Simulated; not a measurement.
# How AlAs expands on heating

AlAs in the cubic space group F4̄3m, with a = 5.670 Å. Computed with PBE+D3(BJ) phonons from Quantum ESPRESSO in the quasi-harmonic approximation.

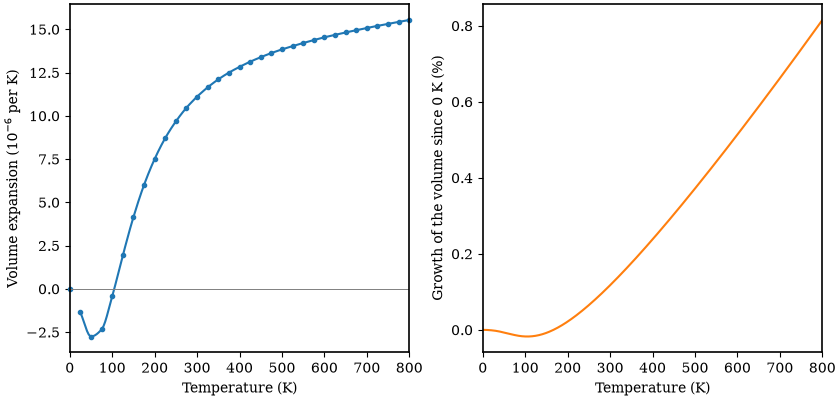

At 300 K the volume grows by 11.1 × 10⁻⁶ per kelvin, which is 3.7 × 10⁻⁶ for a length. Below about 100 K the coefficient is negative: there the crystal contracts as it warms. From 0 to 800 K the volume grows by 0.82 % in all. The quasi-harmonic approximation behind this lets the phonons depend on the volume and on nothing else, which fails near melting.

Measured cost of this study's runs, whether or not they are used above (PBE+D3(BJ), AlAs, cutoff 40 Ry), on shared hosts:

| program | run | atoms | k-mesh | supercell | hardware | runs | wall time |
| --- | --- | --- | --- | --- | --- | --- | --- |
| Quantum ESPRESSO's pw.x | SCF | 2 | 6×6×6 | – | 4 MPI ranks of Arm Neoverse N1 | 1 | 2.8 s |
| Quantum ESPRESSO's pw.x | cell relaxation | 2 | 8×8×8 | – | 4 MPI ranks of Arm Neoverse N1 | 1 | 14 s |
| Quantum ESPRESSO's pw.x | SCF | 2 | 8×8×8 | – | 4 MPI ranks of Arm Neoverse N1 | 6 | 4.3 to 4.9 s each |
| Quantum ESPRESSO's d3hess.x | Hessian of the dispersion term | 2 | 8×8×8 | – | 1 thread of Arm Neoverse N1 | 5 | 2.5 s each |
| Quantum ESPRESSO's ph.x | phonons by linear response | 2 | 8×8×8 | – | 4 MPI ranks of Arm Neoverse N1 | 6 | 46 to 48 s each |
| Quantum ESPRESSO's pw.x | SCF | 54 in the unit cell | 2×2×2 | 3×3×3 | 2 MPI ranks of Arm Neoverse N1 | 7 | 36 to 41 min each |

Each time is that of one step. Some steps read the files of earlier runs, which need not all be listed here.

[This study's Quantum ESPRESSO runs used version 7.5.]
